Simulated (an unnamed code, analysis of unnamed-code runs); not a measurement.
## Monovacancy in Ni: vacancy formation against experiment

Subject: monovacancy in Ni. Wanted: its vacancy formation, in one set-up (PBE, 64-site cell, PBE lattice, 350 eV, k: 3x3x3 Gamma-centred). The model is a cell of 64 host atoms with 1 Ni taken out. The formation energy is the energy of the cell with the vacancy less that of the same number of atoms in the perfect cell. This set-up takes another basis size than the usual one.

Measured beforehand: Vacancy formation energy: 1.6 eV (“Anomalous Diffusion along Metal/Ceramic Interfaces”, 2018, arxiv:1807.04708). The calculation is set beside it at the end.

Program: the unnamed code. Level of theory: plane-wave PAW DFT, PBE; relaxation of all atoms of a defect supercell. Results are calculated unless marked as measured.

**1. The structure**

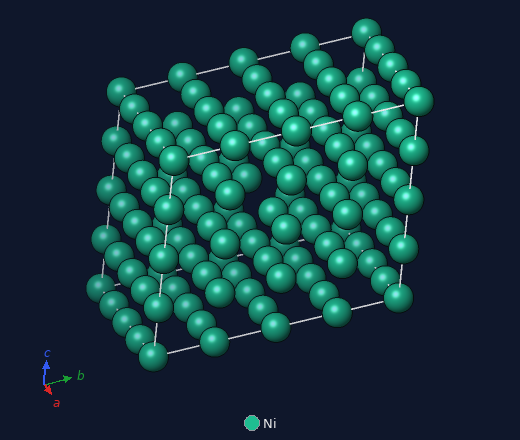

The cell as given, slightly off an axis (nickel teal). Some periodic images of atoms are drawn too.

The cell holds 63 atoms: 63 Ni. Cell: a = 9.958 Å, b = 9.958 Å, c = 9.958 Å, α = 60.0°, β = 60.0°, γ = 60.0°. It derives from Ni (space group Fm-3m). Nearest the centre at fractional (0.500, 0.500, 0.500): Ni31 at 2.49 Å, Ni28 at 2.49 Å, Ni27 at 2.49 Å, Ni45 at 2.49 Å, Ni42 at 2.49 Å, Ni43 at 2.49 Å, Ni40 at 2.49 Å, Ni58 at 2.49 Å.

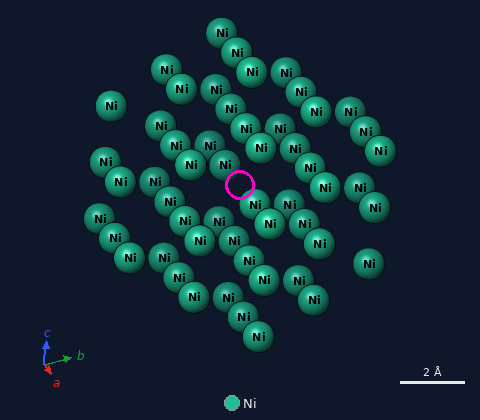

The atoms within 5 Å of the centre. A ring marks the centre wherever it is empty.

The host's primitive cell comes from a first run (plane-wave PAW DFT, PBE; relaxation of the host's cell and atoms): vectors of 2.489, 2.489 and 2.489 Å. That is 10.91 Å³ an atom, 0.3 % under the diffraction cell's volume. The supercell is built on it.

**2. Relaxation, charge 0**

Every later number rests on the structure around the defect, so the atoms are relaxed at the host's lattice first.

File relax/input.yaml:

```yaml
relax:
  f_tol: 0.02
  max_steps: 80
  escape_saddle: false
crystal:
  lattice:
    - [0.0, 7.04109755, 7.04109755]
    - [7.04109755, 0.0, 7.04109755]
    - [7.04109755, 7.04109755, 0.0]
  atoms:
    - { symbol: Ni, position: [0.0, 0.0, 0.0], spin: 0.7 }
    - { symbol: Ni, position: [0.0, 0.0, 0.25], spin: 0.7 }
    - { symbol: Ni, position: [0.0, 0.0, 0.5], spin: 0.7 }
    - { symbol: Ni, position: [0.0, 0.0, 0.75], spin: 0.7 }
    - { symbol: Ni, position: [0.0, 0.25, 0.0], spin: 0.7 }
    - { symbol: Ni, position: [0.0, 0.25, 0.25], spin: 0.7 }
    - { symbol: Ni, position: [0.0, 0.25, 0.5], spin: 0.7 }
    - { symbol: Ni, position: [0.0, 0.25, 0.75], spin: 0.7 }
    - { symbol: Ni, position: [0.0, 0.5, 0.0], spin: 0.7 }
    - { symbol: Ni, position: [0.0, 0.5, 0.25], spin: 0.7 }
    - { symbol: Ni, position: [0.0, 0.5, 0.5], spin: 0.7 }
    - { symbol: Ni, position: [0.0, 0.5, 0.75], spin: 0.7 }
    - { symbol: Ni, position: [0.0, 0.75, 0.0], spin: 0.7 }
    - { symbol: Ni, position: [0.0, 0.75, 0.25], spin: 0.7 }
    - { symbol: Ni, position: [0.0, 0.75, 0.5], spin: 0.7 }
    - { symbol: Ni, position: [0.0, 0.75, 0.75], spin: 0.7 }
    - { symbol: Ni, position: [0.25, 0.0, 0.0], spin: 0.7 }
    - { symbol: Ni, position: [0.25, 0.0, 0.25], spin: 0.7 }
    - { symbol: Ni, position: [0.25, 0.0, 0.5], spin: 0.7 }
    - { symbol: Ni, position: [0.25, 0.0, 0.75], spin: 0.7 }
    - { symbol: Ni, position: [0.25, 0.25, 0.0], spin: 0.7 }
    - { symbol: Ni, position: [0.25, 0.25, 0.25], spin: 0.7 }
    - { symbol: Ni, position: [0.25, 0.25, 0.5], spin: 0.7 }
    - { symbol: Ni, position: [0.25, 0.25, 0.75], spin: 0.7 }
    - { symbol: Ni, position: [0.25, 0.5, 0.0], spin: 0.7 }
    - { symbol: Ni, position: [0.25, 0.5, 0.25], spin: 0.7 }
    - { symbol: Ni, position: [0.25, 0.5, 0.5], spin: 0.7 }
    - { symbol: Ni, position: [0.25, 0.5, 0.75], spin: 0.7 }
    - { symbol: Ni, position: [0.25, 0.75, 0.0], spin: 0.7 }
    - { symbol: Ni, position: [0.25, 0.75, 0.25], spin: 0.7 }
    - { symbol: Ni, position: [0.25, 0.75, 0.5], spin: 0.7 }
    - { symbol: Ni, position: [0.25, 0.75, 0.75], spin: 0.7 }
    - { symbol: Ni, position: [0.5, 0.0, 0.0], spin: 0.7 }
    - { symbol: Ni, position: [0.5, 0.0, 0.25], spin: 0.7 }
    - { symbol: Ni, position: [0.5, 0.0, 0.5], spin: 0.7 }
    - { symbol: Ni, position: [0.5, 0.0, 0.75], spin: 0.7 }
    - { symbol: Ni, position: [0.5, 0.25, 0.0], spin: 0.7 }
    - { symbol: Ni, position: [0.5, 0.25, 0.25], spin: 0.7 }
    - { symbol: Ni, position: [0.5, 0.25, 0.5], spin: 0.7 }
    - { symbol: Ni, position: [0.5, 0.25, 0.75], spin: 0.7 }
    - { symbol: Ni, position: [0.5, 0.5, 0.0], spin: 0.7 }
    - { symbol: Ni, position: [0.5, 0.5, 0.25], spin: 0.7 }
    - { symbol: Ni, position: [0.5, 0.5, 0.75], spin: 0.7 }
    - { symbol: Ni, position: [0.5, 0.75, 0.0], spin: 0.7 }
    - { symbol: Ni, position: [0.5, 0.75, 0.25], spin: 0.7 }
    - { symbol: Ni, position: [0.5, 0.75, 0.5], spin: 0.7 }
    - { symbol: Ni, position: [0.5, 0.75, 0.75], spin: 0.7 }
    - { symbol: Ni, position: [0.75, 0.0, 0.0], spin: 0.7 }
    - { symbol: Ni, position: [0.75, 0.0, 0.25], spin: 0.7 }
    - { symbol: Ni, position: [0.75, 0.0, 0.5], spin: 0.7 }
    - { symbol: Ni, position: [0.75, 0.0, 0.75], spin: 0.7 }
    - { symbol: Ni, position: [0.75, 0.25, 0.0], spin: 0.7 }
    - { symbol: Ni, position: [0.75, 0.25, 0.25], spin: 0.7 }
    - { symbol: Ni, position: [0.75, 0.25, 0.5], spin: 0.7 }
    - { symbol: Ni, position: [0.75, 0.25, 0.75], spin: 0.7 }
    - { symbol: Ni, position: [0.75, 0.5, 0.0], spin: 0.7 }
    - { symbol: Ni, position: [0.75, 0.5, 0.25], spin: 0.7 }
    - { symbol: Ni, position: [0.75, 0.5, 0.5], spin: 0.7 }
    - { symbol: Ni, position: [0.75, 0.5, 0.75], spin: 0.7 }
    - { symbol: Ni, position: [0.75, 0.75, 0.0], spin: 0.7 }
    - { symbol: Ni, position: [0.75, 0.75, 0.25], spin: 0.7 }
    - { symbol: Ni, position: [0.75, 0.75, 0.5], spin: 0.7 }
    - { symbol: Ni, position: [0.75, 0.75, 0.75], spin: 0.7 }
basis:
  ecutwfc: 350
  xc_grid: 2
hamiltonian:
  xc: pbe
kpoints:
  mp_grid: { grid: [3, 3, 3] }
magnetization:
  spin_polarized: true
scf:
  occupations: { method: methfessel_paxton, width: 0.1 }
  max_iter: 120
output:
  forces: true
checkpoint:
  write: "../relax.run"
  compress: false
  write_wavefunctions: true
  write_every: 100000
```

On the command line:

```console
> dft run input.yaml --threads 4 --pin off --max-ram 14131MiB --backend cpu --events-out ev --progress --plain --runs-dir out
```

Numbers of over 12 decimals in the logs are rounded to 6 here.

Log:

```text
[... repeated set-up lines and file paths are left out, and long positions are rounded to six places ...]
Warning: basis.ecutwfc = 350 eV is below the records' recommended 420 eV, and the density's cutoff is lower with it unless basis.ecutrho_ratio is high enough to keep the records' density cutoff: compare with a run at a higher cutoff
Engine: dft, aarch64-unknown-linux-gnu
Pseudopotentials: kind: paw
Pseudopotential: Ni, paw, valence charge 18, recommended cutoff 420 eV (normal), Ni.paw
Functional definition: PBE
  parameter kappa = 0.804
  parameter beta = 0.066725
  exchange = pbe_x(kappa = kappa, mu = beta*pi^2/3)
  correlation = pbe_c(beta = beta)
Crystal: 63 atoms, lattice volume = 698.154 Å³
Basis set: ecut = 350 eV, 10417 PW (Γ), exchange–correlation on 128×128×128 points (8 copies of the dense FFT grid, shifted against one another)
Bands: 707, of which v1, the nominal top of the filled ones, is band 567 counted from 1 (566 counted from 0)
Symmetry: 48 space group operations
Space group: Fm-3m (ITA 225), of the structure as read, at distance tolerance 8.9e-5 Å
Magnetic group: BNS 225.116 (UNI 1618), of the structure as read, at distance tolerance 8.9e-5 Å
k-points: 4 of 27
Non-local potential: Ni, projectors of the file, l = 0: 3, l = 1: 2, l = 2: 3, l = 3: 1
PAW form: soft (Blöchl's): semilocal exchange-correlation on the pseudo side does not see the compensation charge
PAW one-centre angular grid: Ni, 590 points (default); XC on 64 Gauss nodes
Initial density: superposition of atomic densities (chi_scale 0.1, normalization cell)
Starting moments: Σ|m| = 44.1 μB on 63 of 63 sites
Initial wavefunctions: pseudopotential atomic-orbital guess
Functional: x = pbe(κ = 0.804, μ = 0.219515), c = pbe(β = 0.066725)
iter 1 solved again at ethr=2.34e-3 eV; its pass at ethr=3.10e-3 eV (dr2=2.65e1 eV) is discarded
SCF iter   1: F=—  HF=-367850.297882 eV  |F-HF|=—  |Δ(HF+E_count)|=         —  Δρ=7.07e-2 (↑1.23e-2 ↓7.07e-2)  dr2=2.65e1  dr2_m=6.53e0  M=49.354 μB ∫|m|=51.478 μB  β_m=0.30  ethr=2.34e-3  ⟨swp⟩=2.0  Hψ=23364  notcnv=0
Mixer restart at iter 1: flushing history
preconditioner: auto → Kerker (q_TF=auto, 2.958 Å⁻¹)  [metal: Δε(μ)=0.006 eV  Ē_g=8.108 eV  σ=0.100 eV  W_gap=0.03  n_scr=306 (ndim 8)  ℏωp=35.3 eV  f_vac=0.003  D(μ)=99.10/eV (n_scr^D=1470)]
spin=Collinear: Kerker preconditioning applied to the charge; magnetization (m = ρ↑ − ρ↓) channel mixes plain (no charge-response kernel on spin).
SCF iter   2: F=—  HF=-367849.598957 eV  |F-HF|=—  |Δ(HF+E_count)|=   6.99e-1  Δρ=3.23e-2 (↑3.23e-2 ↓1.89e-2)  dr2=2.29e0  dr2_m=3.26e0  M=48.306 μB ∫|m|=51.237 μB  β_m=0.33  ethr=2.34e-3  ⟨swp⟩=2.2  Hψ=9028  notcnv=0
SCF iter   3: F=—  HF=-367869.196203 eV  |F-HF|=—  |Δ(HF+E_count)|=    1.96e1  Δρ=2.76e-2 (↑2.76e-2 ↓9.97e-3)  dr2=3.13e0  dr2_m=1.40e0  M=47.193 μB ∫|m|=51.049 μB  β_m=0.56  ethr=2.02e-4  ⟨swp⟩=2.5  Hψ=8638  notcnv=0  defer=862
SCF iter   4: F=—  HF=-367896.649461 eV  |F-HF|=—  |Δ(HF+E_count)|=    2.75e1  Δρ=1.67e-2 (↑1.67e-2 ↓1.30e-2)  dr2=4.54e0  dr2_m=6.45e-2  M=45.136 μB ∫|m|=50.618 μB  β_m=0.78  ethr=2.02e-4  ⟨swp⟩=2.0  Hψ=8581  notcnv=0  defer=876
SCF iter   5: F=—  HF=-367900.423426 eV  |F-HF|=—  |Δ(HF+E_count)|=    3.77e0  Δρ=1.30e-2 (↑9.15e-3 ↓1.30e-2)  dr2=2.20e0  dr2_m=2.90e-2  M=44.053 μB ∫|m|=50.095 μB  β_m=0.57  ethr=2.02e-4  ⟨swp⟩=2.0  Hψ=8754  notcnv=0  defer=875
SCF iter   6: F=—  HF=-367900.157367 eV  |F-HF|=—  |Δ(HF+E_count)|=   2.66e-1  Δρ=1.83e-3 (↑1.76e-3 ↓1.83e-3)  dr2=2.42e-1  dr2_m=5.98e-4  M=43.948 μB ∫|m|=50.025 μB  β_m=0.71  ethr=1.94e-4  ⟨swp⟩=2.0  Hψ=8936  notcnv=0  defer=880
SCF iter   7: F=—  HF=-367900.142422 eV  |F-HF|=—  |Δ(HF+E_count)|=         —  Δρ=1.18e-3 (↑9.12e-4 ↓1.18e-3)  dr2=4.18e-2  dr2_m=3.74e-3  M=43.873 μB ∫|m|=49.946 μB  β_m=0.71  ethr=2.14e-5  ⟨swp⟩=1.0  Hψ=5656  notcnv=0  defer=880
Mixer restart at iter 7: flushing history
SCF iter   8: F=—  HF=-367900.143060 eV  |F-HF|=—  |Δ(HF+E_count)|=   6.38e-4  Δρ=1.46e-3 (↑6.89e-4 ↓1.46e-3)  dr2=3.17e-2  dr2_m=2.67e-3  M=43.829 μB ∫|m|=49.910 μB  β_m=0.83  ethr=3.69e-6  ⟨swp⟩=2.0  Hψ=6632  notcnv=0  defer=880
SCF iter   9: F=—  HF=-367900.148004 eV  |F-HF|=—  |Δ(HF+E_count)|=   4.94e-3  Δρ=2.12e-3 (↑1.16e-3 ↓2.12e-3)  dr2=5.71e-2  dr2_m=1.98e-3  M=43.821 μB ∫|m|=49.906 μB  β_m=0.51  ethr=2.80e-6  ⟨swp⟩=2.4  Hψ=9908  notcnv=0  defer=880
SCF iter  10: F=—  HF=-367900.139304 eV  |F-HF|=—  |Δ(HF+E_count)|=   8.70e-3  Δρ=2.51e-4 (↑2.29e-4 ↓2.51e-4)  dr2=3.01e-3  dr2_m=5.59e-5  M=43.799 μB ∫|m|=49.888 μB  β_m=0.72  ethr=2.80e-6  ⟨swp⟩=2.0  Hψ=7776  notcnv=0  defer=880
SCF iter  11: F=—  HF=-367900.139342 eV  |F-HF|=—  |Δ(HF+E_count)|=   3.78e-5  Δρ=3.60e-4 (↑1.93e-4 ↓3.60e-4)  dr2=1.95e-3  dr2_m=1.33e-4  M=43.796 μB ∫|m|=49.885 μB  β_m=0.69  ethr=2.65e-7  ⟨swp⟩=2.0  Hψ=7978  notcnv=0  defer=880
SCF iter  12: F=—  HF=-367900.139350 eV  |F-HF|=—  |Δ(HF+E_count)|=   8.05e-6  Δρ=2.97e-4 (↑1.32e-4 ↓2.97e-4)  dr2=1.30e-3  dr2_m=9.17e-5  M=43.816 μB ∫|m|=49.905 μB  β_m=0.79  ethr=1.72e-7  ⟨swp⟩=2.0  Hψ=7813  notcnv=0  defer=880
[...]
SCF iter  20: F=—  HF=-367899.885741 eV  |F-HF|=—  |Δ(HF+E_count)|=   5.49e-5  S|Δr|=    0.00e0  Δρ=1.76e-4 (↑6.05e-5 ↓1.76e-4)  dr2=2.40e-4  dr2_m=3.99e-5  M=44.560 μB ∫|m|=50.696 μB  β_m=0.27  ethr=3.59e-9  ⟨swp⟩=2.0  Hψ=9177  notcnv=0  defer=880
SCF iter  21: F=—  HF=-367899.885736 eV  |F-HF|=—  |Δ(HF+E_count)|=   5.16e-6  S|Δr|=    0.00e0  Δρ=7.51e-5 (↑4.34e-5 ↓7.51e-5)  dr2=2.98e-5  dr2_m=1.25e-5  M=44.561 μB ∫|m|=50.700 μB  β_m=0.32  ethr=3.59e-9  ⟨swp⟩=2.0  Hψ=7603  notcnv=0  defer=880
SCF iter  22: F=—  HF=-367899.885747 eV  |F-HF|=—  |Δ(HF+E_count)|=   1.16e-5  S|Δr|=    0.00e0  Δρ=7.14e-5 (↑2.52e-5 ↓7.14e-5)  dr2=4.28e-5  dr2_m=6.69e-6  M=44.559 μB ∫|m|=50.706 μB  β_m=0.25  ethr=2.63e-9  ⟨swp⟩=2.0  Hψ=7098  notcnv=0  defer=880
SCF iter  23: F=-367899.885745 eV  HF=-367899.885748 eV  |F-HF|=3.00e-6  |Δ(HF+E_count)|=   7.19e-7  S|Δr|=    0.00e0  Δρ=2.57e-5 (↑1.39e-5 ↓2.57e-5)  dr2=4.61e-6  dr2_m=1.11e-6  M=44.559 μB ∫|m|=50.710 μB  ethr=8.82e-10  ⟨swp⟩=2.0  Hψ=14020  notcnv=0
SCF 1 converged in 23 iterations: F = -367899.885745 eV  dr2 = 4.61e-6
  greatest PAW one-centre occupation: 1.001 electrons in one spin orbital (limit 2), on the Ni atom at site 56 (counted from 0), in its partial waves of l = 1
relax step   1: F+E_penalty+E_count = -367899.88574522 eV  Δ(F+E_penalty+E_count) = +0.000e0 eV  max|allowed force component| = 1.502e-1 eV/Å  Δτ_max = 0.0000 Å  (23 SCF iters, dr2 threshold 1.00e-5 eV, accepted)
[...]
relax step   2: F+E_penalty+E_count = -367899.90977570 eV  Δ(F+E_penalty+E_count) = -2.403e-2 eV  max|allowed force component| = 1.028e-1 eV/Å  Δτ_max = 0.0088 Å  (17 SCF iters, dr2 threshold 1.41e-6 eV, accepted)
relax step   3: F+E_penalty+E_count = -367899.92843043 eV  Δ(F+E_penalty+E_count) = -1.865e-2 eV  max|allowed force component| = 5.178e-3 eV/Å  Δτ_max = 0.0181 Å  (19 SCF iters, dr2 threshold 6.60e-7 eV, accepted)
[...]
relax step   4: F+E_penalty+E_count = -367899.92843049 eV  Δ(F+E_penalty+E_count) = -6.321e-8 eV  max|allowed force component| = 5.184e-3 eV/Å  Δτ_max = 0.0000 Å  (5 SCF iters, accepted)
NSCF: frozen V_eff on 4 k-points
the band table was solved once a step of the walk had ended and its energy, with any forces and stress, was formed, with the checks that follow a solve (17131 applications of the Hamiltonian). They found nothing against the state; [...]
SCF converged after 5 iterations
Stability not checked: this state was not tested for a lower state beside it, because cold or Methfessel-Paxton smearing, or corrected tetrahedra, fill the levels in a way that the test cannot read (fill_not_monotonic; see scf.lower_state_search)
Magnetization: 44.5264 μB (589.2632 up, 544.7368 down)
Absolute magnetization: 50.7418 μB (∫|ρ↑−ρ↓|, with the PAW one-centre terms)
Spin contamination: 0.5309 ħ² per cell (⟨S²⟩ above its minimum at these occupations)
Per-site moments (μB) at R_I (Å): [(0.739428, 1.027484), (0.746083, 1.026275), (0.766939, 1.026275), [... 60 left out ...]
Free energy (F): -367899.928430 eV
Harris-Foulkes:  -367899.928431 eV  (|F-HF|=8.09e-8)
Internal energy: -367899.946112 eV  (E = F + TS)
E sigma→0 (E₀):  -367899.932851 eV
Entropy (-TS):   0.017682 eV (0.281 meV/atom)
Fermi energy:    17.755180 eV
--- Per-component energies (eV) ---
  E_band       = -18393.848840
  E_kinetic    = 17756.182188
  E_local      = -220545.740997  (includes V_loc(G=0)·N_el)
  E_nonlocal   = 40136.721301
  E_hartree    = 92189.410959
  E_xc         = -5333.323900
  E_vxc        = -6876.622337  (∫ρ·V_xc dr)
  E_paw        = -102748.737516  (= ΣΔE_a)
  E_vpaw       = -33243.236487  (= ΣTr[D̂ρ^β])
  E_aug_tail   = 0.021577  (compensation charges beyond the density's cutoff)
  E_ewald      = -189354.479724
  E_smearing   = 0.017682  (= −TS)
  E_closure    = 0.000000  (closes the sum)
  Σ components = -367899.928430   (vs F -367899.928430, Δ=0.00e0)
--- Forces (eV/Å), atoms counted from 1 ---
  atom   1  Ni    -0.00000000     0.00000000     0.00000000
  atom   2  Ni     0.00179089     0.00179089     0.00000000
  [... 24 atoms left out ...]
  atom  27  Ni     0.00000000    -0.00050483    -0.00050483
  atom  28  Ni     0.00050483    -0.00000000    -0.00050483
  [... 2 atoms left out ...]
  atom  31  Ni     0.00050483    -0.00050483    -0.00000000
  [... 8 atoms left out ...]
  atom  40  Ni    -0.00000000     0.00050483    -0.00050483
  [... 1 atom left out ...]
  atom  42  Ni    -0.00050483    -0.00050483     0.00000000
  atom  43  Ni     0.00050483     0.00050483    -0.00000000
  [... 1 atom left out ...]
  atom  45  Ni     0.00000000    -0.00050483     0.00050483
  [... 8 atoms left out ...]
  atom  54  Ni    -0.00050483     0.00050483     0.00000000
  [... 2 atoms left out ...]
  atom  57  Ni    -0.00050483     0.00000000     0.00050483
  atom  58  Ni    -0.00000000     0.00050483     0.00050483
  [... 5 atoms left out ...]
  max |Σ_I F_I| component: 3.09e-18 eV/Å
--- Band table (eV; the first three rows and the last of 8) ---
  k-point 0 ↑: bands = ["-85.9911", "-85.9868", "-85.9868", "-85.9868", [... 699 left out ...] "30.6423", "32.0647", "32.0815", "32.0815"]
  k-point 1 ↑: bands = ["-85.9900", "-85.9878", "-85.9866", "-85.9866", [... 699 left out ...] "30.3921", "30.3963", "30.9186", "30.9319"]
  [... further k-points left out ...]
--- Relaxed structure (4 steps of the walk, 4 accepted, 0 SCFs on fresh bases) ---
  F+E_penalty+E_count = -367899.92843049 eV   max|allowed force component| = 5.184e-3 eV/Å
  atoms:
    - { symbol: Ni, position: [0, 0, 0] }
    - { symbol: Ni, position: [0, 0, 0.250147] }
    [... 24 atoms left out ...]
    - { symbol: Ni, position: [0.252702, 0.5, 0.5] }
    - { symbol: Ni, position: [0.252702, 0.5, 0.747298] }
    [... 2 atoms left out ...]
    - { symbol: Ni, position: [0.252702, 0.747298, 0.5] }
    [... 8 atoms left out ...]
    - { symbol: Ni, position: [0.5, 0.252702, 0.747298] }
    [... 1 atom left out ...]
    - { symbol: Ni, position: [0.5, 0.5, 0.252702] }
    - { symbol: Ni, position: [0.5, 0.5, 0.747298] }
    [... 1 atom left out ...]
    - { symbol: Ni, position: [0.5, 0.747298, 0.252702] }
    [... 8 atoms left out ...]
    - { symbol: Ni, position: [0.747298, 0.252702, 0.5] }
    [... 2 atoms left out ...]
    - { symbol: Ni, position: [0.747298, 0.5, 0.252702] }
    - { symbol: Ni, position: [0.747298, 0.5, 0.500000] }
    [... 5 atoms left out ...]
```

Wall time 15 min (4 threads of Arm Neoverse V1, shared host); peak memory 9.1 GiB; 60 min of CPU time.

[end of part 1 of 2]

[Logs are printed without paths, hosts, clocks, repeated set-up lines and the standing remarks that a program may print on its own settings, such as how far it seeks lower states.]

[Hosts, paths, dates, database ids (printed as entryN), source tags and the programs' standing remarks are cut or masked in the printed files.]

[For some hosts the program warned that the k-mesh of the response run may be too coarse for force constants and the static dielectric constant; such warnings are not shown here.]
